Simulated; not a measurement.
# The complex V_Mg-H2 in MgS (F-43m) at charge +1

Aim: the structure, spin and electronic states of V_Mg-H2 in MgS (F-43m) with charge +1. The model is a cell of 72 host atoms with 1 Mg taken out and 2 H put in.

Calculated with an electronic-structure code; plane-wave PAW DFT, PBEsol; relaxation and single points of a defect supercell at fixed charge in a uniform background.

## (1) The starting structure

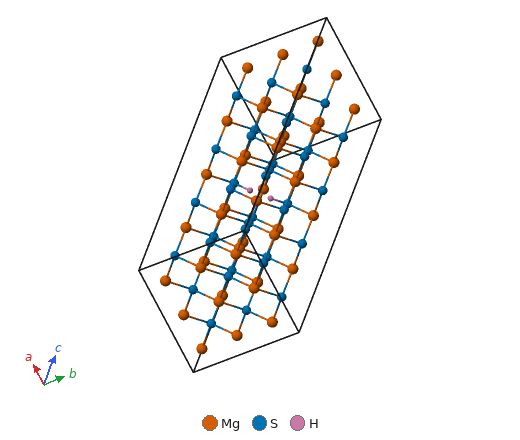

The cell as given, from a free direction (magnesium orange, sulfur blue, hydrogen pink). Some periodic images of atoms are drawn too.

The cell holds 73 atoms: 35 Mg, 36 S and 2 H. Its edges and angles: a = 11.989 Å, b = 11.989 Å, c = 15.985 Å, α = 60.0°, β = 60.0°, γ = 60.0°. It derives from MgS (space group F-43m). Nearest the centre at fractional (0.333, 0.667, 0.500): H73 at 0.95 Å, H72 at 0.95 Å, S22 at 2.45 Å, S44 at 2.45 Å, S45 at 2.45 Å, S38 at 2.45 Å, Mg5 at 4.00 Å, Mg29 at 4.00 Å. The cell carries charge +1.

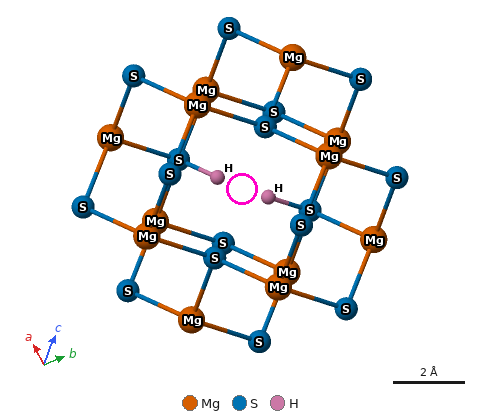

The atoms within 5 Å of the centre. A ring marks the centre wherever it is empty.

Screening for the image-charge correction: ε∞ = 4.14, ε0 = 6.69, computed on the host (DFPT, PBEsol).

The cell's shortest repeat is 12.0 Å.

The run is spin-polarised, with the moment locked to 1 μB.

## (2) Geometry, PBEsol

Random displacements of about 0.03 Å break the site symmetry at the start, so that the relaxation can reach a distorted minimum if there is one. Forces are taken at one point at (¼, ¼, ¼). The cell holds 1 electron fewer than the neutral one, with a uniform background that keeps it neutral on the whole. The electron count is odd, so at least one spin is unpaired; this run locks the moment at 1 μB.

File qp1_M1.relax/input.yaml:

```yaml
crystal:
  lattice:
    - [0.0, 8.4772986, 8.4772986]
    - [8.4772986, 0.0, 8.4772986]
    - [11.3030648, 11.3030648, 0.0]
  atoms:
    - { symbol: Mg, position: [0.0, 0.0, 0.0] }
    - { symbol: S, position: [0.08333333, 0.08333333, 0.0625] }
    - { symbol: Mg, position: [0.0, 0.0, 0.25] }
    - { symbol: S, position: [0.08333333, 0.08333333, 0.3125] }
    - { symbol: Mg, position: [0.0, 0.0, 0.5] }
    - { symbol: S, position: [0.08333333, 0.08333333, 0.5625] }
    - { symbol: Mg, position: [0.0, 0.0, 0.75] }
    - { symbol: S, position: [0.08333333, 0.08333333, 0.8125] }
    - { symbol: Mg, position: [0.0, 0.33333333, 0.0] }
    - { symbol: S, position: [0.08333333, 0.41666667, 0.0625] }
    - { symbol: Mg, position: [0.0, 0.33333333, 0.25] }
    - { symbol: S, position: [0.08333333, 0.41666667, 0.3125] }
    - { symbol: Mg, position: [0.0, 0.33333333, 0.5] }
    - { symbol: S, position: [0.08333333, 0.41666667, 0.5625] }
    - { symbol: Mg, position: [0.0, 0.33333333, 0.75] }
    - { symbol: S, position: [0.08333333, 0.41666667, 0.8125] }
    - { symbol: Mg, position: [0.0, 0.66666667, 0.0] }
    - { symbol: S, position: [0.08333333, 0.75, 0.0625] }
    - { symbol: Mg, position: [0.0, 0.66666667, 0.25] }
    - { symbol: S, position: [0.08333333, 0.75, 0.3125] }
    - { symbol: Mg, position: [0.0, 0.66666667, 0.5] }
    - { symbol: S, position: [0.08333333, 0.75, 0.5625] }
    - { symbol: Mg, position: [0.0, 0.66666667, 0.75] }
    - { symbol: S, position: [0.08333333, 0.75, 0.8125] }
    - { symbol: Mg, position: [0.33333333, 0.0, 0.0] }
    - { symbol: S, position: [0.41666667, 0.08333333, 0.0625] }
    - { symbol: Mg, position: [0.33333333, 0.0, 0.25] }
    - { symbol: S, position: [0.41666667, 0.08333333, 0.3125] }
    - { symbol: Mg, position: [0.33333333, 0.0, 0.5] }
    - { symbol: S, position: [0.41666667, 0.08333333, 0.5625] }
    - { symbol: Mg, position: [0.33333333, 0.0, 0.75] }
    - { symbol: S, position: [0.41666667, 0.08333333, 0.8125] }
    - { symbol: Mg, position: [0.33333333, 0.33333333, 0.0] }
    - { symbol: S, position: [0.41666667, 0.41666667, 0.0625] }
    - { symbol: Mg, position: [0.33333333, 0.33333333, 0.25] }
    - { symbol: S, position: [0.41666667, 0.41666667, 0.3125] }
    - { symbol: Mg, position: [0.33333333, 0.33333333, 0.5] }
    - { symbol: S, position: [0.41666667, 0.41666667, 0.5625] }
    - { symbol: Mg, position: [0.33333333, 0.33333333, 0.75] }
    - { symbol: S, position: [0.41666667, 0.41666667, 0.8125] }
    - { symbol: Mg, position: [0.33333333, 0.66666667, 0.0] }
    - { symbol: S, position: [0.41666667, 0.75, 0.0625] }
    - { symbol: Mg, position: [0.33333333, 0.66666667, 0.25] }
    - { symbol: S, position: [0.41666667, 0.75, 0.3125] }
    - { symbol: S, position: [0.41666667, 0.75, 0.5625] }
    - { symbol: Mg, position: [0.33333333, 0.66666667, 0.75] }
    - { symbol: S, position: [0.41666667, 0.75, 0.8125] }
    - { symbol: Mg, position: [0.66666667, 0.0, 0.0] }
    - { symbol: S, position: [0.75, 0.08333333, 0.0625] }
    - { symbol: Mg, position: [0.66666667, 0.0, 0.25] }
    - { symbol: S, position: [0.75, 0.08333333, 0.3125] }
    - { symbol: Mg, position: [0.66666667, 0.0, 0.5] }
    - { symbol: S, position: [0.75, 0.08333333, 0.5625] }
    - { symbol: Mg, position: [0.66666667, 0.0, 0.75] }
    - { symbol: S, position: [0.75, 0.08333333, 0.8125] }
    - { symbol: Mg, position: [0.66666667, 0.33333333, 0.0] }
    - { symbol: S, position: [0.75, 0.41666667, 0.0625] }
    - { symbol: Mg, position: [0.66666667, 0.33333333, 0.25] }
    - { symbol: S, position: [0.75, 0.41666667, 0.3125] }
    - { symbol: Mg, position: [0.66666667, 0.33333333, 0.5] }
    - { symbol: S, position: [0.75, 0.41666667, 0.5625] }
    - { symbol: Mg, position: [0.66666667, 0.33333333, 0.75] }
    - { symbol: S, position: [0.75, 0.41666667, 0.8125] }
    - { symbol: Mg, position: [0.66666667, 0.66666667, 0.0] }
    - { symbol: S, position: [0.75, 0.75, 0.0625] }
    - { symbol: Mg, position: [0.66666667, 0.66666667, 0.25] }
    - { symbol: S, position: [0.75, 0.75, 0.3125] }
    - { symbol: Mg, position: [0.66666667, 0.66666667, 0.5] }
    - { symbol: S, position: [0.75, 0.75, 0.5625] }
    - { symbol: Mg, position: [0.66666667, 0.66666667, 0.75] }
    - { symbol: S, position: [0.75, 0.75, 0.8125] }
    - { symbol: H, position: [0.365588, 0.569904, 0.524191] }
    - { symbol: H, position: [0.236571, 0.698921, 0.524191] }
  host:
    repeats: [3, 3, 4]
    atoms:
      - { symbol: Mg, position: [0.0, 0.0, 0.0] }
      - { symbol: S, position: [0.25, 0.25, 0.25] }
total_charge: 1
basis:
  ecutwfc: 420
  xc_grid: 2
hamiltonian:
  xc: pbesol
kpoints:
  mp_grid: { grid: [1, 1, 1], shift: [0.25, 0.25, 0.25] }
magnetization:
  spin_polarized: true
  initial_magnetization: 1
  spin_locking: { lock_magnetization: hard }
scf:
  occupations: { method: fixed }
  max_iter: 100
output:
  forces: true
  charged_corrections:
    epsilon: 4.14
    static_epsilon: 6.69
    defect_position: [0.333333, 0.666667, 0.5]
relax:
  f_tol: 0.02
  max_steps: 80
  random_displacement: { amplitude: 0.03, seed: 7029 }
checkpoint:
  write: "../qp1_M1.relax.run"
  compress: false
  write_wavefunctions: true
  write_every: 100000
```

The run is started by

```sh
$ dft run input.yaml --threads 4 --pin off --max-ram 6594MiB --backend cpu --events-out ev --progress --plain --runs-dir out
```

Numbers of over 12 decimals in the logs are rounded to 6 here.

Log:

```text
[... repeated set-up lines and file paths are left out, and long positions are rounded to six places ...]
Engine: dft, aarch64-unknown-linux-gnu
Pseudopotentials: kind: paw
Pseudopotential: Mg, paw, valence charge 10, recommended cutoff 420 eV (normal), Mg.paw
Pseudopotential: S, paw, valence charge 6, recommended cutoff 420 eV (normal), S.paw
Pseudopotential: H, paw, valence charge 1, recommended cutoff 420 eV (normal), H.paw
Functional definition: PBEsol
  exchange = pbesol_x
  correlation = pbesol_c
Crystal: 73 atoms, lattice volume = 1624.580 Å³
Basis set: ecut = 420 eV, 31637 PW (Γ), exchange–correlation on 162×162×216 points (8 copies of the dense FFT grid, shifted against one another)
Bands: 357, of which v1, the nominal top of the filled ones, is band 284 counted from 1 (283 counted from 0)
Symmetry: 1 space group operations
k-points: 1
Non-local potential: Mg, projectors of the file, l = 0: 3, l = 1: 2, l = 2: 1
Non-local potential: S, projectors of the file, l = 0: 2, l = 1: 2, l = 2: 2
Non-local potential: H, projectors of the file, l = 0: 2, l = 1: 1
PAW form: soft (Blöchl's): semilocal exchange-correlation on the pseudo side does not see the compensation charge
PAW frozen core: Mg, regenerated for the run's functional, and the local potential with it (the file was generated under x = pbe(κ = 0.804, μ = 0.219515), c = pbe(β = 0.066725))
PAW frozen core: S, regenerated for the run's functional, and the local potential with it (the file was generated under x = pbe(κ = 0.804, μ = 0.219515), c = pbe(β = 0.066725))
PAW one-centre angular grid: Mg, 110 points (default); XC on 64 Gauss nodes
PAW one-centre angular grid: S, 110 points (default); XC on 64 Gauss nodes
PAW one-centre angular grid: H, 110 points (default); XC on 64 Gauss nodes
Initial density: superposition of atomic densities (chi_scale 0.1, normalization cell, long waves kept (reshape's long-wave potential 0.20 eV rms))
Starting moments: Σ|m| = 1 μB on 73 of 73 sites
Initial wavefunctions: pseudopotential atomic-orbital guess
Functional: x = pbesol(κ = 0.804, μ = 0.123457), c = pbesol(β = 0.046)
SCF iter   1: F=—  HF=-98916.273277 eV  |F-HF|=—  |Δ(HF+E_count)|=         —  Δρ=2.04e-2 (↑1.85e-2 ↓2.04e-2)  dr2=2.69e1  dr2_m=1.17e-1  M=1.000 μB ∫|m|=1.038 μB  β_m=0.30  ethr=3.10e-3  ⟨swp⟩=4.0  Hψ=1982  notcnv=0  defer=140
preconditioner: auto → Resta (q_TF=auto, 2.289 Å⁻¹)  ε∞=3.5  [insulator: Δε(μ)=0.289 eV  Ē_g=9.915 eV  n_scr=338 (ndim 8)  ℏωp=15.6 eV  f_vac=0.000  ε∞_Penn≈3.5]
spin=Collinear: Resta preconditioning applied to the charge; magnetization (m = ρ↑ − ρ↓) channel mixes plain (no charge-response kernel on spin).
SCF iter   2: F=—  HF=-98912.080211 eV  |F-HF|=—  |Δ(HF+E_count)|=    4.19e0  Δρ=1.42e-2 (↑1.31e-2 ↓1.42e-2)  dr2=1.32e1  dr2_m=5.99e-2  M=1.000 μB ∫|m|=1.038 μB  β_m=0.63  ethr=3.10e-3  ⟨swp⟩=2.0  Hψ=762  notcnv=0  defer=143
SCF iter   3: F=—  HF=-98909.308396 eV  |F-HF|=—  |Δ(HF+E_count)|=    2.77e0  Δρ=2.45e-3 (↑2.02e-3 ↓2.45e-3)  dr2=4.63e-1  dr2_m=6.90e-3  M=1.000 μB ∫|m|=1.081 μB  β_m=0.80  ethr=2.33e-3  ⟨swp⟩=4.0  Hψ=1266  notcnv=0  defer=142
SCF iter   4: F=—  HF=-98909.412160 eV  |F-HF|=—  |Δ(HF+E_count)|=   1.04e-1  Δρ=2.18e-3 (↑6.83e-4 ↓2.18e-3)  dr2=3.67e-1  dr2_m=1.23e-2  M=1.000 μB ∫|m|=1.099 μB  β_m=0.68  ethr=8.17e-5  ⟨swp⟩=3.0  Hψ=987  notcnv=0  defer=143
SCF iter   5: F=—  HF=-98909.369736 eV  |F-HF|=—  |Δ(HF+E_count)|=   4.24e-2  Δρ=9.18e-4 (↑3.82e-4 ↓9.18e-4)  dr2=5.84e-2  dr2_m=2.21e-3  M=1.000 μB ∫|m|=1.094 μB  β_m=0.71  ethr=6.48e-5  ⟨swp⟩=3.0  Hψ=837  notcnv=0  defer=143
SCF iter   6: F=—  HF=-98909.376831 eV  |F-HF|=—  |Δ(HF+E_count)|=   7.10e-3  Δρ=8.35e-4 (↑2.54e-4 ↓8.35e-4)  dr2=4.74e-2  dr2_m=1.97e-3  M=1.000 μB ∫|m|=1.094 μB  β_m=0.60  ethr=1.03e-5  ⟨swp⟩=3.0  Hψ=833  notcnv=0  defer=143
SCF iter   7: F=—  HF=-98909.376660 eV  |F-HF|=—  |Δ(HF+E_count)|=   1.72e-4  Δρ=3.57e-4 (↑1.31e-4 ↓3.57e-4)  dr2=8.19e-3  dr2_m=3.58e-4  M=1.000 μB ∫|m|=1.094 μB  β_m=0.75  ethr=8.36e-6  ⟨swp⟩=2.0  Hψ=603  notcnv=0  defer=143
SCF iter   8: F=—  HF=-98909.377321 eV  |F-HF|=—  |Δ(HF+E_count)|=   6.61e-4  Δρ=9.65e-5 (↑3.28e-5 ↓9.65e-5)  dr2=5.94e-4  dr2_m=2.86e-5  M=1.000 μB ∫|m|=1.094 μB  β_m=0.81  ethr=1.44e-6  ⟨swp⟩=2.0  Hψ=736  notcnv=0  defer=143
SCF iter   9: F=—  HF=-98909.377427 eV  |F-HF|=—  |Δ(HF+E_count)|=   1.06e-4  Δρ=8.43e-6 (↑8.08e-6 ↓8.43e-6)  dr2=5.52e-6  dr2_m=8.30e-8  M=1.000 μB ∫|m|=1.094 μB  β_m=0.89  ethr=1.05e-7  ⟨swp⟩=2.0  Hψ=805  notcnv=0  defer=143
SCF iter  10: F=-98909.377436 eV  HF=-98909.377436 eV  |F-HF|=2.42e-7  |Δ(HF+E_count)|=   9.16e-6  Δρ=3.59e-6 (↑2.05e-6 ↓3.59e-6)  dr2=1.00e-6  dr2_m=3.38e-8  M=1.000 μB ∫|m|=1.094 μB  ethr=9.74e-10  ⟨swp⟩=3.0  Hψ=1743  notcnv=0
SCF 1 converged in 10 iterations: F = -98909.377436 eV  dr2 = 1.00e-6
  greatest PAW one-centre occupation: 1.000 electrons in one spin orbital (limit 2), on the Mg atom at site 47 (counted from 0), in its partial waves of l = 0
relax step   1: F+E_penalty+E_count = -98909.37743602 eV  Δ(F+E_penalty+E_count) = +0.000e0 eV  max|allowed force component| = 1.540e0 eV/Å  Δτ_max = 0.0000 Å  (10 SCF iters, dr2 threshold 1.00e-5 eV, accepted)
[... the SCF cycles and remarks between the steps are left out from here to the last step ...]
relax step   2: F+E_penalty+E_count = -98910.07251448 eV  Δ(F+E_penalty+E_count) = -6.951e-1 eV  max|allowed force component| = 7.768e-1 eV/Å  Δτ_max = 0.1947 Å  (7 SCF iters, dr2 threshold 1.00e-4 eV, accepted)
relax step   3: F+E_penalty+E_count = -98910.29340035 eV  Δ(F+E_penalty+E_count) = -2.209e-1 eV  max|allowed force component| = 3.387e-1 eV/Å  Δτ_max = 0.1941 Å  (6 SCF iters, dr2 threshold 3.77e-5 eV, accepted)
relax step   4: F+E_penalty+E_count = -98910.31223668 eV  Δ(F+E_penalty+E_count) = -1.884e-2 eV  max|allowed force component| = 5.636e-2 eV/Å  Δτ_max = 0.0739 Å  (6 SCF iters, dr2 threshold 2.18e-5 eV, accepted)
relax step   5: F+E_penalty+E_count = -98910.32327017 eV  Δ(F+E_penalty+E_count) = -1.103e-2 eV  max|allowed force component| = 3.215e-2 eV/Å  Δτ_max = 0.1206 Å  (8 SCF iters, accepted)
SCF iter   1: F=—  HF=-98910.325701 eV  |F-HF|=—  |Δ(HF+E_count)|=         —  Δρ=3.83e-4 (↑2.77e-4 ↓3.83e-4)  dr2=5.16e-3  dr2_m=2.81e-4  M=1.000 μB ∫|m|=1.089 μB  β_m=0.30  ethr=7.13e-6  ⟨swp⟩=5.5  Hψ=1307  notcnv=0  defer=143
SCF iter   2: F=—  HF=-98910.325468 eV  |F-HF|=—  |Δ(HF+E_count)|=   2.33e-4  Δρ=2.36e-4 (↑2.02e-4 ↓2.36e-4)  dr2=1.48e-3  dr2_m=7.21e-5  M=1.000 μB ∫|m|=1.088 μB  β_m=0.45  ethr=9.10e-7  ⟨swp⟩=2.0  Hψ=863  notcnv=0  defer=143
SCF iter   3: F=—  HF=-98910.325488 eV  |F-HF|=—  |Δ(HF+E_count)|=   2.02e-5  Δρ=1.14e-4 (↑8.84e-5 ↓1.14e-4)  dr2=4.33e-4  dr2_m=2.54e-5  M=1.000 μB ∫|m|=1.088 μB  β_m=0.52  ethr=2.61e-7  ⟨swp⟩=2.0  Hψ=961  notcnv=0  defer=140
SCF iter   4: F=—  HF=-98910.325534 eV  |F-HF|=—  |Δ(HF+E_count)|=   4.56e-5  Δρ=1.46e-5 (↑1.42e-5 ↓1.46e-5)  dr2=1.50e-5  dr2_m=3.52e-7  M=1.000 μB ∫|m|=1.088 μB  β_m=0.68  ethr=7.64e-8  ⟨swp⟩=2.0  Hψ=984  notcnv=0  defer=134
SCF iter   5: F=—  HF=-98910.325281 eV  |F-HF|=—  |Δ(HF+E_count)|=   2.53e-4  Δρ=5.32e-6 (↑4.81e-6 ↓5.32e-6)  dr2=2.46e-6  dr2_m=2.91e-8  M=1.000 μB ∫|m|=1.088 μB  β_m=0.75  ethr=2.65e-9  ⟨swp⟩=2.0  Hψ=867  notcnv=0  defer=134
SCF iter   6: F=—  HF=-98910.325281 eV  |F-HF|=—  |Δ(HF+E_count)|=   6.69e-7  Δρ=1.62e-6 (↑1.31e-6 ↓1.62e-6)  dr2=2.45e-7  dr2_m=2.57e-9  M=1.000 μB ∫|m|=1.088 μB  β_m=0.82  ethr=4.34e-10  ⟨swp⟩=2.0  Hψ=867  notcnv=0  defer=134
SCF iter   7: F=-98910.325281 eV  HF=-98910.325281 eV  |F-HF|=9.14e-9  |Δ(HF+E_count)|=   1.18e-7  Δρ=4.70e-7 (↑4.36e-7 ↓4.70e-7)  dr2=1.97e-8  dr2_m=2.50e-10  M=1.000 μB ∫|m|=1.088 μB  ethr=1.76e-11  ⟨swp⟩=4.0  Hψ=1848  notcnv=0
SCF 6 converged in 7 iterations: F = -98910.325281 eV  dr2 = 1.97e-8
relax step   6: F+E_penalty+E_count = -98910.32528133 eV  Δ(F+E_penalty+E_count) = -2.011e-3 eV  max|allowed force component| = 1.802e-2 eV/Å  Δτ_max = 0.0206 Å  (7 SCF iters, accepted)
NSCF: frozen V_eff on 1 k-points
the band table was solved once a step of the walk had ended and its energy, with any forces and stress, was formed, with the checks that follow a solve (3083 applications of the Hamiltonian). They found nothing against the state; [...]
SCF converged after 7 iterations
Stability checked in part: among states of this total moment the steps that led to this state did not find it unstable. No probe was made; neither looks for a lower state of another moment (fixed_total_moment; see scf.lower_state_search)
Magnetization: 1.0000 μB (284.0000 up, 283.0000 down)
Absolute magnetization: 1.0862 μB (∫|ρ↑−ρ↓|, with the PAW one-centre terms)
Spin contamination: 0.0021 ħ² per cell (⟨S²⟩ above its minimum at these occupations)
Per-site moments (μB) at R_I (Å): [(-1.7330479159532873e-6, 1.006772), (8.645905112828445e-5, 1.005109), (1.2369984241268986e-5, 1.005984), [... 70 left out ...]
Free energy (F): -98910.325281 eV
Harris-Foulkes:  -98910.325281 eV  (|F-HF|=9.14e-9)
Internal energy: -98910.325281 eV  (E = F + TS)
E sigma→0 (E₀):  -98910.325281 eV
Fermi energy:    3.011023 (↑ 3.009423, ↓ 3.011023) eV
--- Per-component energies (eV) ---
  E_band       = -12966.110946
  E_kinetic    = 6555.405702
  E_local      = -66710.807761  (includes V_loc(G=0)·N_el)
  E_nonlocal   = 4386.072165
  E_hartree    = 24203.050276
  E_xc         = -4497.785319
  E_vxc        = -4491.084214  (∫ρ·V_xc dr)
  E_paw        = -30873.410573  (= ΣΔE_a)
  E_vpaw       = -1111.794734  (= ΣTr[D̂ρ^β])
  E_aug_tail   = -0.002297  (compensation charges beyond the density's cutoff)
  E_ewald      = -31977.137829
  E_core_change = 4.290354  (= ΣΔE_core)
  E_smearing   = -0.000000  (= −TS)
  E_closure    = -0.000000  (closes the sum)
  E_deformation_potential = 10.420070  (in the stress; not in F)
  Σ components = -98910.325281   (vs F -98910.325281, Δ=0.00e0)
--- Forces (eV/Å), atoms counted from 1 ---
  atom   1  Mg     0.00010304    -0.00095228    -0.00199481
  atom   2  S      0.00026383     0.00329747    -0.00165156
  [... 2 atoms left out ...]
  atom   5  Mg    -0.00219590     0.00475655    -0.00255880
  [... 15 atoms left out ...]
  atom  21  Mg     0.00646447     0.00119875    -0.00517102
  atom  22  S     -0.00413481     0.00625044     0.00778860
  [... 4 atoms left out ...]
  atom  27  Mg     0.00340437    -0.00654878     0.00952558
  [... 1 atom left out ...]
  atom  29  Mg    -0.00217893    -0.00077561    -0.00314318
  [... 8 atoms left out ...]
  atom  38  S      0.01258346    -0.00940021     0.01801885
  [... 5 atoms left out ...]
  atom  44  S     -0.00476315    -0.00210739     0.00507009
  atom  45  S      0.00033364     0.00206877     0.00176587
  [... 26 atoms left out ...]
  atom  72  H     -0.00849926     0.00911103    -0.01606787
  atom  73  H      0.00371325    -0.00214250    -0.00621504
  max |Σ_I F_I| component: 4.87e-5 eV/Å
--- Charged-cell corrections in eV (Makov–Payne, q = +1.000 e, ε = 6.690) ---
  F (periodic)     = -98910.325281  (uncorrected; the corrections below are reported, never added to it)
  E_corr1          = +0.260208  (monopole, q²α_M/2εL)
  F Makov-Payne    = -98910.065073  (F + E_corr1; no measured alignment; for a localised charge, not one spread in a band: unchecked)
  no potential alignment in this run, which stands beside a crystal: run the host's input off dft write-host-input, and read the two finished runs by dft place-levels (neither reads a slab, a wire or a sheet, whose cell leaves a vacuum)
--- Band table (eV) ---
  k-point 0 ↑: bands = ["-70.5493", "-70.5489", "-70.5161", "-70.5160", [... 349 left out ...] "10.5463", "10.5579", "10.5739", "10.7014"]
  k-point 0 ↓: bands = ["-70.5492", "-70.5488", "-70.5161", "-70.5161", [... 349 left out ...] "10.5524", "10.5711", "10.5856", "10.7201"]
--- Relaxed structure (6 steps of the walk, 6 accepted, 0 SCFs on fresh bases) ---
  F+E_penalty+E_count = -98910.32528133 eV   max|allowed force component| = 1.802e-2 eV/Å
  atoms:
    - { symbol: Mg, position: [0.000300, 0.001410, -0.000242] }
    - { symbol: S, position: [0.084040, 0.084359, 0.062175] }
    [... 2 atoms left out ...]
    - { symbol: Mg, position: [-0.004541, 0.014628, 0.496580] }
    [... 15 atoms left out ...]
    - { symbol: Mg, position: [-0.006353, 0.664311, 0.495606] }
    - { symbol: S, position: [0.058402, 0.759907, 0.568308] }
    [... 4 atoms left out ...]
    - { symbol: Mg, position: [0.333985, 0.005270, 0.251099] }
    [... 1 atom left out ...]
    - { symbol: Mg, position: [0.335007, -0.007337, 0.498739] }
    [... 8 atoms left out ...]
    - { symbol: S, position: [0.426579, 0.391771, 0.568318] }
    [... 5 atoms left out ...]
    - { symbol: S, position: [0.421573, 0.754842, 0.312091] }
    - { symbol: S, position: [0.409290, 0.742691, 0.552113] }
    [... 26 atoms left out ...]
    - { symbol: H, position: [0.392556, 0.530610, 0.533229] }
    - { symbol: H, position: [0.197222, 0.725423, 0.533334] }
```

The job ended after 4.5 min (4 threads of Arm Neoverse V2, shared host; peak memory 5.6 GiB).

(Continued in part 2 of 2.)

[Logs are printed without paths, hosts, clocks, repeated set-up lines and the standing remarks that a program may print on its own settings, such as how far it seeks lower states.]

[Hosts, paths, dates, database ids (printed as entryN), source tags and the programs' standing remarks are cut or masked in the printed files.]

[A defect's name tells the site on which it was built; relaxed atoms can leave that site.]

[For some hosts the program warned that the k-mesh of the response run may be too coarse for force constants and the static dielectric constant; such warnings are not shown here.]
